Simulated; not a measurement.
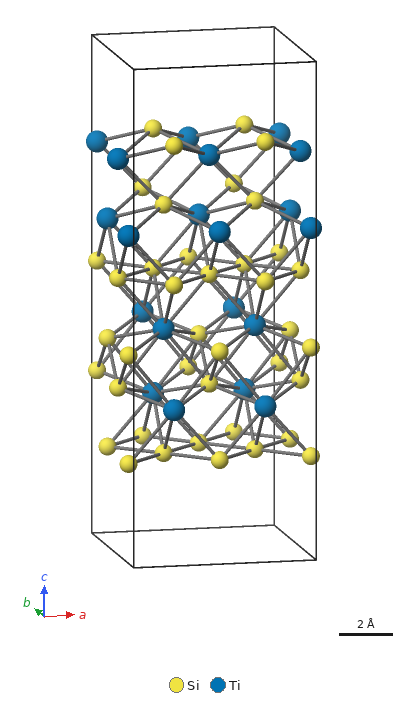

Fig. 1: The structure (ball-and-stick view of the 2 × 2 repeat of the cell, with the vacuum cut short, seen slightly off an axis).

**TiSi$_{2}$: single-point calculation**

The run: single-point calculation of TiSi$_{2}$ (slab, 12 atoms in the cell). Method and program: DFT PBE, scalar-relativistic, plane waves, PAW, no spin polarisation.

The structure derives from a Materials Project entry. It belongs to a series of runs on one base structure; here: the slab alone at its places under the adsorbate. Figures and captions count atoms from 1; the log counts them from 0 in places.

**Input**
```yaml
crystal:
  lattice:
    - [3.53021005, 0.0, 0.0]
    - [0.0, 3.56517397, 0.0]
    - [0.0, 0.0, 31.3710379644]
  atoms:
    - { symbol: Si, position: [0.0, 0.25, 0.286888818] }
    - { symbol: Si, position: [0.5, 0.75, 0.2871601519] }
    - { symbol: Ti, position: [0.5, 0.25, 0.3503195644] }
    - { symbol: Si, position: [0.0, 0.75, 0.3696537202] }
    - { symbol: Si, position: [0.0, 0.25, 0.4198577247] }
    - { symbol: Ti, position: [0.5, 0.75, 0.4391918805] }
    - { symbol: Si, position: [0.5, 0.25, 0.5033304582] }
    - { symbol: Si, position: [0.0, 0.75, 0.5039991181] }
    - { symbol: Ti, position: [0.0, 0.25, 0.5662698924] }
    - { symbol: Si, position: [0.5, 0.75, 0.5914081774] }
    - { symbol: Si, position: [0.5, 0.25, 0.6741632383] }
    - { symbol: Ti, position: [0.0, 0.75, 0.649979844] }
basis:
  ecutwfc: 600.0
  fft_grid_basis: typed
kpoints:
  mp_grid: { grid: [7, 7, 1] }
hamiltonian:
  xc: pbe
  pseudopotentials: { kind: paw }
scf:
  occupations: { method: gaussian, width: 0.1 }
output:
  forces: true
  eigenvalues: true
  write_density: true
  volumetric_format: npy
efield:
  axis: 3
  dipole_correction: true
  ramp_width: 0.04
```

Run on 2 threads of AMD EPYC (Zen 5), 32 GiB of memory available, shared host.

Launched with:
```bash
dft run input.yaml --threads 2 --pin off --max-ram 4423MiB --backend cpu --events-out ev --progress --plain --runs-dir out
```

**The program's output**
```
Engine: dft, x86_64-unknown-linux-gnu
Pseudopotentials: kind: paw
Pseudopotential: Si, paw, valence charge 4, recommended cutoff 420 eV (normal), Si.paw
Pseudopotential: Ti, paw, valence charge 12, recommended cutoff 420 eV (normal), Ti.paw
Functional definition: PBE
  parameter kappa = 0.804
  parameter beta = 0.06672455060314922
  exchange = pbe_x(kappa = kappa, mu = beta*pi^2/3)
  correlation = pbe_c(beta = beta)
Crystal: 12 atoms, lattice volume = 394.830 Å³
Basis set: ecut = 600 eV, 13045 PW (Γ), exchange–correlation on 60×60×512 points (8 copies of the dense FFT grid, shifted against one another)
Bands: 52, of which v1, the nominal top of the filled ones, is band 40 counted from 1 (39 counted from 0)
Symmetry: 4 space group operations
Space group: Pmm2 (ITA 25), of the structure as read, at distance tolerance 7.3e-5 Å
k-points: 16 of 49
Non-local potential: Si, projectors of the file, l = 0: 2, l = 1: 2, l = 2: 2
Non-local potential: Ti, projectors of the file, l = 0: 3, l = 1: 2, l = 2: 3, l = 3: 1
PAW form: soft (Blöchl's): semilocal exchange-correlation on the pseudo side does not see the compensation charge
PAW one-centre angular grid: Si, 110 points (default); XC on 64 Gauss nodes
PAW one-centre angular grid: Ti, 590 points (default); XC on 64 Gauss nodes
Initial density: superposition of atomic densities (neutral atoms: chi_scale 0, normalization atom), corrected by the library's trained network
Initial wavefunctions: pseudopotential atomic-orbital guess
Functional: x = pbe(κ = 0.804, μ = 0.2195149727645171), c = pbe(β = 0.06672455060314922)
SCF iter   1: F=—  HF=-15088.112052 eV  |F-HF|=—  |Δ(HF+E_count)|=         —  Δρ=9.11e-3  dr2=1.02e1  ethr=1.77e-3  p=0.025 e·Å  D=1.15e-2 V/Å  ΔV_dip=-0.36 eV  dr2_dipole=4.93e0  V_vac-E_F(+/−)=4.52/4.88 eV  ⟨swp⟩=8.4  Hψ=4259  notcnv=0
efield: sawtooth ramp at fractional position 0.9605 (placed from the atoms, in the widest stretch of the axis that holds none; the zero of the levels goes with the place), width 0.0400; the density the first Hamiltonian is built on has a dipole p = 0.025 e·Å; the dipole correction subtracts the counter field D = 1.15e-2 V/Å, which shifts the + side's vacuum level by -0.36 eV against the − side's; the planar-averaged density in the ramp window peaks in size at 4.6e-6 e/Å³
preconditioner: auto → LDOS  [metal: Δε(μ)=0.035 eV  Ē_g=5.717 eV  σ=0.100 eV  W_gap=0.19  n_scr=64 (ndim 8)  ℏωp=12.9 eV  f_vac=0.489  D(μ)=8.81/eV (n_scr^D=56)  β→1.0]
SCF iter   2: F=—  HF=-15088.003030 eV  |F-HF|=—  |Δ(HF+E_count)|=   1.09e-1  Δρ=2.19e-3  dr2=8.73e-2  ethr=1.77e-3  p=0.040 e·Å  D=1.85e-2 V/Å  ΔV_dip=-0.58 eV  dr2_dipole=1.35e-2  V_vac-E_F(+/−)=4.46/5.04 eV  ⟨swp⟩=1.2  Hψ=969  notcnv=0  defer=8
SCF iter   3: F=—  HF=-15088.000795 eV  |F-HF|=—  |Δ(HF+E_count)|=   2.23e-3  Δρ=1.00e-3  dr2=1.34e-2  ethr=1.09e-4  p=0.046 e·Å  D=2.09e-2 V/Å  ΔV_dip=-0.65 eV  dr2_dipole=6.26e-4  V_vac-E_F(+/−)=4.43/5.09 eV  ⟨swp⟩=2.3  Hψ=1189  notcnv=0  defer=37
SCF iter   4: F=—  HF=-15088.000010 eV  |F-HF|=—  |Δ(HF+E_count)|=   7.85e-4  Δρ=4.97e-4  dr2=5.60e-3  ethr=1.68e-5  p=0.048 e·Å  D=2.19e-2 V/Å  ΔV_dip=-0.69 eV  dr2_dipole=3.35e-4  V_vac-E_F(+/−)=4.43/5.11 eV  ⟨swp⟩=2.2  Hψ=1109  notcnv=0  defer=37
SCF iter   5: F=—  HF=-15087.999835 eV  |F-HF|=—  |Δ(HF+E_count)|=   1.74e-4  Δρ=1.82e-4  dr2=7.88e-4  ethr=7.01e-6  p=0.049 e·Å  D=2.26e-2 V/Å  ΔV_dip=-0.71 eV  dr2_dipole=9.79e-5  V_vac-E_F(+/−)=4.42/5.13 eV  ⟨swp⟩=1.6  Hψ=880  notcnv=0  defer=37
SCF iter   6: F=—  HF=-15087.999815 eV  |F-HF|=—  |Δ(HF+E_count)|=   2.01e-5  Δρ=7.42e-5  dr2=9.09e-5  ethr=9.85e-7  p=0.050 e·Å  D=2.29e-2 V/Å  ΔV_dip=-0.72 eV  dr2_dipole=3.93e-6  V_vac-E_F(+/−)=4.41/5.13 eV  ⟨swp⟩=2.1  Hψ=1038  notcnv=0  defer=37
SCF iter   7: F=—  HF=-15087.999682 eV  |F-HF|=—  |Δ(HF+E_count)|=   1.34e-4  Δρ=2.86e-5  dr2=1.70e-5  ethr=1.14e-7  p=0.050 e·Å  D=2.30e-2 V/Å  ΔV_dip=-0.72 eV  dr2_dipole=6.03e-6  V_vac-E_F(+/−)=4.41/5.14 eV  ⟨swp⟩=1.8  Hψ=990  notcnv=0  defer=25
SCF iter   8: F=—  HF=-15087.999682 eV  |F-HF|=—  |Δ(HF+E_count)|=   2.24e-7  Δρ=1.19e-5  dr2=2.71e-6  ethr=2.13e-8  p=0.050 e·Å  D=2.30e-2 V/Å  ΔV_dip=-0.72 eV  dr2_dipole=3.25e-8  V_vac-E_F(+/−)=4.41/5.14 eV  ⟨swp⟩=1.8  Hψ=852  notcnv=0  defer=25
SCF iter   9: F=—  HF=-15087.999682 eV  |F-HF|=—  |Δ(HF+E_count)|=   8.68e-8  Δρ=3.66e-6  dr2=2.26e-7  ethr=3.39e-9  p=0.050 e·Å  D=2.30e-2 V/Å  ΔV_dip=-0.72 eV  dr2_dipole=1.12e-7  V_vac-E_F(+/−)=4.41/5.13 eV  ⟨swp⟩=2.0  Hψ=944  notcnv=0  defer=25
SCF iter  10: F=-15087.999682 eV  HF=-15087.999682 eV  |F-HF|=7.61e-9  |Δ(HF+E_count)|=   2.86e-8  Δρ=8.98e-7  dr2=1.28e-8  ethr=1.25e-10  p=0.050 e·Å  D=2.30e-2 V/Å  ΔV_dip=-0.72 eV  dr2_dipole=4.39e-9  V_vac-E_F(+/−)=4.41/5.13 eV  ⟨swp⟩=17.6  Hψ=4349  notcnv=0
SCF 1 converged in 10 iterations: F = -15087.999682 eV  dr2 = 1.28e-8
  greatest PAW one-centre occupation: 0.999 electrons in one spin orbital (limit 2), on the Ti atom at site 11 (counted from 0), in its partial waves of l = 0
```

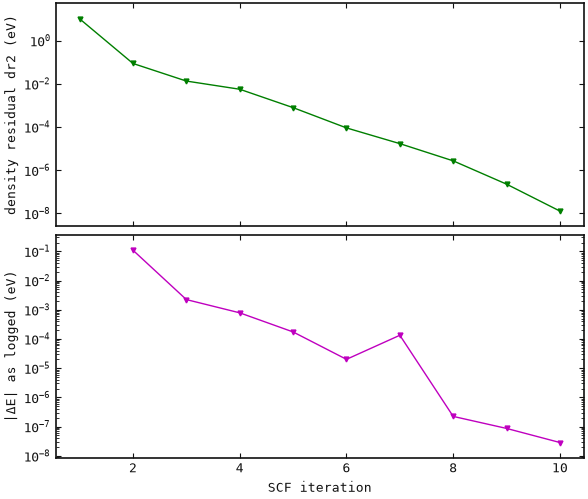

Fig. 2: Convergence of the self-consistent field: density residual dr2 and size of the energy change against the SCF iteration. The residual falls at every step.

```
SCF converged after 10 iterations
Free energy (F): -15087.999682 eV
Harris-Foulkes:  -15087.999682 eV  (|F-HF|=7.61e-9)
Internal energy: -15087.939392 eV  (E = F + TS)
E sigma→0 (E₀):  -15087.969537 eV
Entropy (-TS):   -0.060290 eV (-5.024 meV/atom)
Fermi energy:    2.754257 eV
Dipole field:    D = 0.022894 V/Å  (p = 0.049954 e·Å, saw-weighted, corrected)
Work function:   Φ+ = 4.4156 eV   Φ− = 5.1338 eV
Levels:          The Fermi level and band energies are counted from a zero that moves with the ramp; work functions are not
--- Per-component energies (eV) ---
  E_band       = -1222.082131
  E_kinetic    = 1423.308159
  E_local      = -81976.432206  (includes V_loc(G=0)·N_el)
  E_nonlocal   = 237.970088
  E_hartree    = 40334.064974
  E_xc         = -838.438192
  E_vxc        = -871.290838  (∫ρ·V_xc dr)
  E_paw        = -8292.101452  (= ΣΔE_a)
  E_vpaw       = -703.650080  (= ΣTr[D̂ρ^β])
  E_aug_tail   = 0.000105  (compensation charges beyond the density's cutoff)
  E_efield     = 0.000572  (sawtooth field / dipole correction)
  E_vefield    = -0.123034  (∫n·V_field dr)
  E_ewald      = 34023.688560
  E_smearing   = -0.060290  (= −TS)
  E_closure    = -0.000000  (closes the sum)
  Σ components = -15087.999682   (vs F -15087.999682, Δ=0.00e0)
--- Forces (eV/Å), atoms counted from 1 ---
  atom   1  Si     0.00000000     0.00000000    -0.43388946
  atom   2  Si     0.00000000     0.00000000    -0.25739242
  atom   3  Ti     0.00000000     0.00000000     0.86360250
  atom   4  Si     0.00000000     0.00000000    -0.56472500
  atom   5  Si     0.00000000     0.00000000     0.32432663
  atom   6  Ti     0.00000000     0.00000000    -0.05749252
  atom   7  Si     0.00000000     0.00000000     0.08992110
  atom   8  Si     0.00000000     0.00000000     0.01634765
  atom   9  Ti     0.00000000     0.00000000     0.00643837
  atom  10  Si     0.00000000     0.00000000     0.09261336
  atom  11  Si     0.00000000     0.00000000    -1.61080499
  atom  12  Ti     0.00000000     0.00000000     1.53105901
  max |Σ_I F_I| component: 4.22e-6 eV/Å
--- Band table (eV; the first three rows and the last of 16) ---
  k-point 0: bands = ["-53.9287", "-53.8565", "-53.8154", "-53.7221", "-30.2534", "-30.2413", "-30.2392", "-30.2296", "-30.1634", "-30.1571", "-30.1464", "-30.0723", "-30.0302", "-30.0164", "-29.9877", "-29.9261", "-9.7354", "-9.1242", "-8.0954", "-6.6041", "-5.0332", "-4.1971", "-1.6891", "-0.3353", "-0.0500", "0.0596", "0.1891", "0.2258", "0.3436", "0.7388", "0.7505", "0.9420", "1.0666", "1.1082", "1.6809", "2.0097", "2.3302", "2.3698", "2.6270", "3.3752", "3.6255", "3.6557", "3.7850", "3.8153", "3.9403", "4.1381", "4.2313", "4.3141", "4.3186", "4.9146", "5.0171", "5.1231"]
  k-point 1: bands = ["-53.9280", "-53.8559", "-53.8147", "-53.7216", "-30.2561", "-30.2467", "-30.2401", "-30.2284", "-30.1625", "-30.1616", "-30.1527", "-30.0829", "-30.0456", "-30.0107", "-29.9865", "-29.9253", "-9.4960", "-8.8933", "-7.8786", "-6.3828", "-4.8355", "-4.0487", "-1.9592", "-1.7375", "-1.2116", "-0.9803", "-0.0128", "0.3871", "0.6796", "0.7478", "0.8219", "1.1107", "1.1962", "1.5052", "1.5928", "1.9811", "2.2214", "2.6264", "2.7775", "2.8499", "3.2276", "3.6218", "3.6405", "3.8844", "3.9593", "4.1138", "4.1732", "4.4196", "4.7473", "4.9390", "5.2327", "5.6227"]
  k-point 2: bands = ["-53.9264", "-53.8544", "-53.8131", "-53.7203", "-30.2820", "-30.2450", "-30.2388", "-30.2257", "-30.1789", "-30.1604", "-30.1583", "-30.1023", "-30.0743", "-30.0066", "-29.9839", "-29.9236", "-8.7898", "-8.2092", "-7.2355", "-5.7551", "-4.5829", "-4.0767", "-3.7929", "-3.1527", "-2.6887", "-1.2143", "-0.1524", "-0.0171", "0.5199", "0.7662", "0.8371", "0.9603", "1.3191", "1.4211", "1.5541", "1.9328", "2.3302", "2.4469", "2.5960", "2.7764", "3.1936", "3.4752", "3.7036", "3.9226", "3.9655", "4.1051", "4.3137", "4.3620", "4.8407", "4.9985", "5.1987", "5.4489"]
  k-point 15: bands = ["-53.9212", "-53.8495", "-53.8082", "-53.7158", "-30.2932", "-30.2876", "-30.2378", "-30.2317", "-30.2232", "-30.1782", "-30.1571", "-30.1048", "-30.0902", "-30.0417", "-29.9996", "-29.9802", "-6.3501", "-5.5197", "-5.1186", "-4.6052", "-4.3429", "-4.1417", "-3.7387", "-3.5706", "-2.9462", "-2.5368", "-2.0983", "-1.7021", "-1.1736", "-0.7636", "-0.3467", "-0.2729", "0.0891", "0.1764", "0.5839", "0.7092", "0.7544", "1.0033", "1.7480", "2.0981", "2.2532", "2.6407", "3.7117", "4.4838", "4.6659", "4.7086", "4.7334", "4.8159", "5.0006", "5.1576", "5.1965", "5.6329"]
```

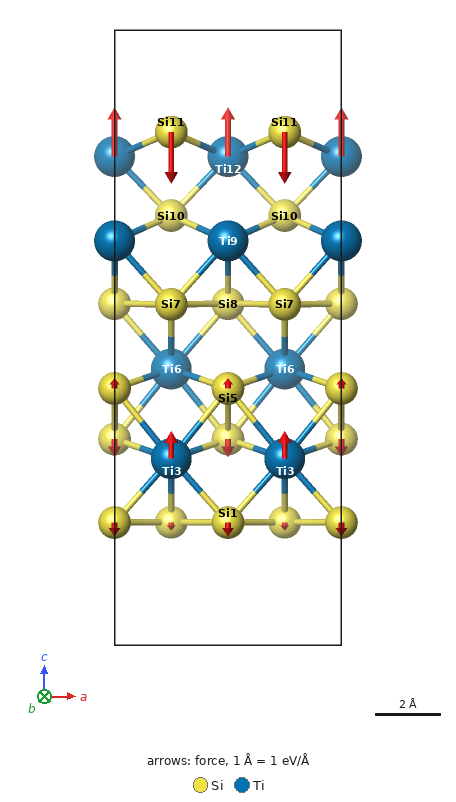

Fig. 3: Forces on the atoms as red arrows (ball-and-stick view of the 2 × 1 repeat of the cell, with the vacuum cut short, along the b axis; atoms are numbered from 1 in the order of the input); the smallest are left out. The largest act on Si11 (1.61 eV/Å); Ti12 (1.53 eV/Å); Ti3 (0.86 eV/Å); Si4 (0.56 eV/Å). The geometry is not a stationary point of this energy.

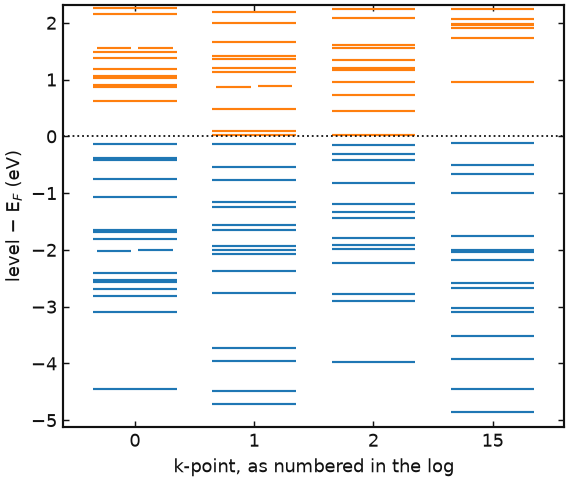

Fig. 4: Kohn–Sham levels near the Fermi level (dotted) at the few k-points that the log prints; levels within 0.02 eV of each other stand side by side. The system is metallic on the full mesh.

**Summary**

| quantity | value |
| --- | --- |
| outcome | converged |
| electrons treated | 80 |
| free energy | −15087.9997 eV |
| work function, top face | 4.42 eV |
| work function, bottom face | 5.13 eV |
| Fermi energy | 2.754 eV |
| gap on the k-point mesh | none (metallic) |
| work function (upper face) | 4.42 eV |
| largest force (length of the vector) | 1.611 eV/Å |
| wall time | 8.7 s (CPU time 17 s) |
| peak memory | 1.1 GiB |
